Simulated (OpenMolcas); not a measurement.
Run report: Mn⁴⁺, multiconfigurational calculation

- system: Mn⁴⁺, among 5 point charges of −2 e at 2.13 Å, trigonal bipyramid (D3h), axial distortion 1.07, whose field is part of the energies.
- method: state-averaged SS-CASPT2, IPEA shift 0.25, imaginary shift 0.1 hartree, closed shells 3s 3p correlated, active space 3 electrons in the shell 3d, basis ANO-RCC-VTZP, DKH2 scalar Hamiltonian, spin-orbit coupling by RASSI with atomic mean-field integrals (OpenMolcas)

**Input file**
```
&GATEWAY
Coord
1

Mn 0.0 0.0 0.0
Basis=ANO-RCC-VTZP
Group=NoSym
NoMove
AngMom=0.0 0.0 0.0
AMFI
XField
5 Angstrom 0
2.130000 0.000000 0.000000 -2.000000
-1.065000 1.844634 0.000000 -2.000000
-1.065000 -1.844634 0.000000 -2.000000
0.000000 0.000000 2.279100 -2.000000
0.000000 0.000000 -2.279100 -2.000000
&SEWARD
&RASSCF
FileOrb=start.orb
Symmetry=1
Spin=4
nActEl=3 0 0
Inactive=9
Ras2=5
CIRoot=10 10 1
SDav=10
CIMx=300
Iter=120 100
PrWF=0.3
OrbListing=Nothing
MaxOrb=0
>>> COPY $Project.JobIph JOB001
&RASSCF
FileOrb=start.orb
Symmetry=1
Spin=2
nActEl=3 0 0
Inactive=9
Ras2=5
CIRoot=40 40 1
SDav=40
CIMx=300
Iter=120 100
PrWF=0.3
OrbListing=Nothing
MaxOrb=0
>>> COPY $Project.JobIph JOB002
&RASSI
NrOfJobIphs=2 10 40
1 2 3 4 5 6 7 8 9 10
1 2 3 4 5 6 7 8 9 10 11 12 13 14 15 16 17 18 19 20 21 22 23 24 25 26 27
28 29 30 31 32 33 34 35 36 37 38 39 40
IphNames
JOB001
JOB002
EJob
SpinOrbit
DIPRint=1.0
SOCoupling=1000.0
Subsets=2
Property=9
'ANGMOM' 1 'ANGMOM' 2 'ANGMOM' 3 'MLTPL  1' 1 'MLTPL  1' 2 'MLTPL  1' 3
'AMFI' 1 'AMFI' 2 'AMFI' 3
SOProperty=3
'ANGMOM' 1 'ANGMOM' 2 'ANGMOM' 3
>>> COPY JOB001 $Project.JobIph
&CASPT2
Multistate=10 1 2 3 4 5 6 7 8 9 10
NoMult
Frozen=5
IPEA=0.25
Imaginary=0.1
MaxIter=60
WThr=0.0 0.3 0.05
PrWF=0.5
NoMix
>>> COPY JOB002 $Project.JobIph
&CASPT2
Multistate=40 1 2 3 4 5 6 7 8 9 10 11 12 13 14 15 16 17 18 19 20 21 22
23 24 25 26 27 28 29 30 31 32 33 34 35 36 37 38 39 40
NoMult
Frozen=5
IPEA=0.25
Imaginary=0.1
MaxIter=60
WThr=0.0 0.3 0.05
PrWF=0.5
NoMix
```

The file start.orb holds starting orbitals from an earlier step. A driver script formed the levels outside the program, from RASSI's spin-orbit matrix and the CASPT2 energies (for multi-state variants, the effective Hamiltonian), averaged over the components of each term or state. The log and the time are those of the CASPT2 step.

Run as:
```bash
OMP_NUM_THREADS=1 MOLCAS_MEM=1689 MOLCAS_PROJECT=a pymolcas a.inp > a.log  # once for each step of the input, in one work folder
```

**The program's output (extracts)**
```
--- CASPT2 ---
Orbital specifications:
      -----------------------

      Symmetry species                           1
                                                 a
      Frozen orbitals                            5
      Inactive orbitals                          4
      Active orbitals                            5
      Secondary orbitals                        45
      Deleted orbitals                           0
      Number of basis functions                 59
Type of calculation                        SS-CASPT2
      Fock operator                              state-specific
      IPEA shift                                 0.25
      Real shift                                 0.00
      Imaginary shift                            0.10
      The input orbitals will be transformed to quasi-canonical
Reference energy:       -1163.2427154517
      E2 (Non-variational):      -0.3238063472
      Shift correction:          -0.0000543367
      E2 (Variational):          -0.3238606839
      Total energy:           -1163.5665761356
      Residual norm:              0.0000002822
      Reference weight:           0.96285
      Contributions to the CASPT2 correlation energy
      Active & Virtual Only:         -0.0188654786
      One Inactive Excited:          -0.1487697228
      Two Inactive Excited:          -0.1561711458
Reference energy:       -1163.2427154511
      E2 (Non-variational):      -0.3237366704
      Shift correction:          -0.0000542460
      E2 (Variational):          -0.3237909164
      Total energy:           -1163.5665063675
      Residual norm:              0.0000002820
      Reference weight:           0.96287
      Contributions to the CASPT2 correlation energy
      Active & Virtual Only:         -0.0188654786
      One Inactive Excited:          -0.1487163010
      Two Inactive Excited:          -0.1561548908
::    CASPT2 Root  1     Total energy:  -1163.56657614
::    CASPT2 Root  2     Total energy:  -1163.56650637
::    CASPT2 Root  3     Total energy:  -1163.56605239
::    CASPT2 Root  4     Total energy:  -1163.56605246
::    CASPT2 Root  5     Total energy:  -1163.56421960
::    CASPT2 Root  6     Total energy:  -1163.56421140
::    CASPT2 Root  7     Total energy:  -1163.56206967
::    CASPT2 Root  8     Total energy:  -1163.49065505
::    CASPT2 Root  9     Total energy:  -1163.49065511
::    CASPT2 Root 10     Total energy:  -1163.48758483
--- CASPT2 ---
Orbital specifications:
      -----------------------

      Symmetry species                           1
                                                 a
      Frozen orbitals                            5
      Inactive orbitals                          4
      Active orbitals                            5
      Secondary orbitals                        45
      Deleted orbitals                           0
      Number of basis functions                 59
Type of calculation                        SS-CASPT2
      Fock operator                              state-specific
      IPEA shift                                 0.25
      Real shift                                 0.00
      Imaginary shift                            0.10
      The input orbitals will be transformed to quasi-canonical
Reference energy:       -1163.1474523636
      E2 (Non-variational):      -0.3393968268
      Shift correction:          -0.0000646732
      E2 (Variational):          -0.3394615000
      Total energy:           -1163.4869138636
      Residual norm:              0.0000004344
      Reference weight:           0.95936
      Contributions to the CASPT2 correlation energy
      Active & Virtual Only:         -0.0254670683
      One Inactive Excited:          -0.1546648758
      Two Inactive Excited:          -0.1592648827
Reference energy:       -1163.1474523636
      E2 (Non-variational):      -0.3394961752
      Shift correction:          -0.0000647941
      E2 (Variational):          -0.3395609693
      Total energy:           -1163.4870133329
      Residual norm:              0.0000004343
      Reference weight:           0.95933
      Contributions to the CASPT2 correlation energy
      Active & Virtual Only:         -0.0254679067
      One Inactive Excited:          -0.1546822577
      Two Inactive Excited:          -0.1593460108
::    CASPT2 Root  1     Total energy:  -1163.48691386
::    CASPT2 Root  2     Total energy:  -1163.48701333
::    CASPT2 Root  3     Total energy:  -1163.48608375
::    CASPT2 Root  4     Total energy:  -1163.48564777
::    CASPT2 Root  5     Total energy:  -1163.48564788
::    CASPT2 Root  6     Total energy:  -1163.48516945
::    CASPT2 Root  7     Total energy:  -1163.48519319
::    CASPT2 Root  8     Total energy:  -1163.48455867
::    CASPT2 Root  9     Total energy:  -1163.48456870
::    CASPT2 Root 10     Total energy:  -1163.45985598
::    CASPT2 Root 11     Total energy:  -1163.45425504
::    CASPT2 Root 12     Total energy:  -1163.45425510
::    CASPT2 Root 13     Total energy:  -1163.45801512
::    CASPT2 Root 14     Total energy:  -1163.45801382
::    CASPT2 Root 15     Total energy:  -1163.45288139
::    CASPT2 Root 16     Total energy:  -1163.45299881
::    CASPT2 Root 17     Total energy:  -1163.45137822
::    CASPT2 Root 18     Total energy:  -1163.45122635
::    CASPT2 Root 19     Total energy:  -1163.45170162
::    CASPT2 Root 20     Total energy:  -1163.45170350
::    CASPT2 Root 21     Total energy:  -1163.45617030
::    CASPT2 Root 22     Total energy:  -1163.45617007
::    CASPT2 Root 23     Total energy:  -1163.45368161
::    CASPT2 Root 24     Total energy:  -1163.45400281
::    CASPT2 Root 25     Total energy:  -1163.45400226
::    CASPT2 Root 26     Total energy:  -1163.45479942
::    CASPT2 Root 27     Total energy:  -1163.45003184
::    CASPT2 Root 28     Total energy:  -1163.45001255
::    CASPT2 Root 29     Total energy:  -1163.38143000
::    CASPT2 Root 30     Total energy:  -1163.38132857
```

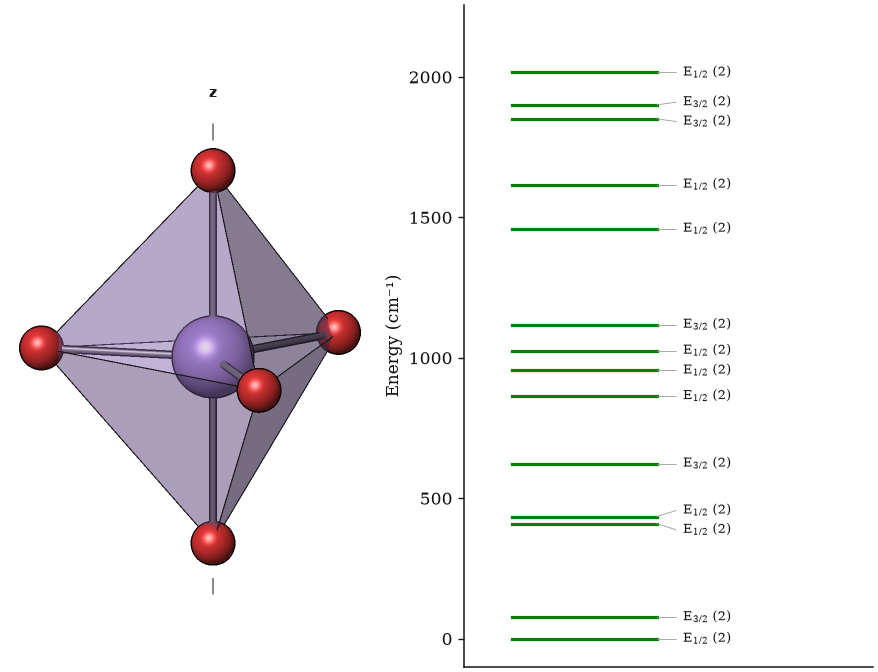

Figure 1. Mn⁴⁺ (3d³) among 5 point charges of −2 e at 2.13 Å, arranged as: trigonal bipyramid (D3h), axial distortion 1.07, with its levels. Labels give the representation in O, Td, D4 or D3 as the site allows (double group for half-integer spin) where it could be assigned and, in brackets, the degeneracy; spin-free states, where drawn, share the zero of the spin-orbit levels. The ground level is E₁/₂, a Kramers doublet, 100 % from states of spin multiplicity 4. Its principal g values are 0.80, 0.80 and 1.07. The next level lies at 77 cm⁻¹ (E₃/₂).

**Summary**

- outcome: converged
- energy of the lowest spin-free term: −1163.56654 hartree
- energy of the lowest spin-orbit level: −1163.56986 hartree
- CASPT2 correlation energy: −0.3238 hartree
- largest spread among components of a term: 33.3 cm⁻¹
- lowest reference weight: 0.954
- hardware: 1 thread of Intel Xeon (Emerald Rapids), 360 GiB of memory available, shared host
- wall time: 12 s

**Notes**

To bear in mind: point charges lack covalency, field too small at true ligand charges.
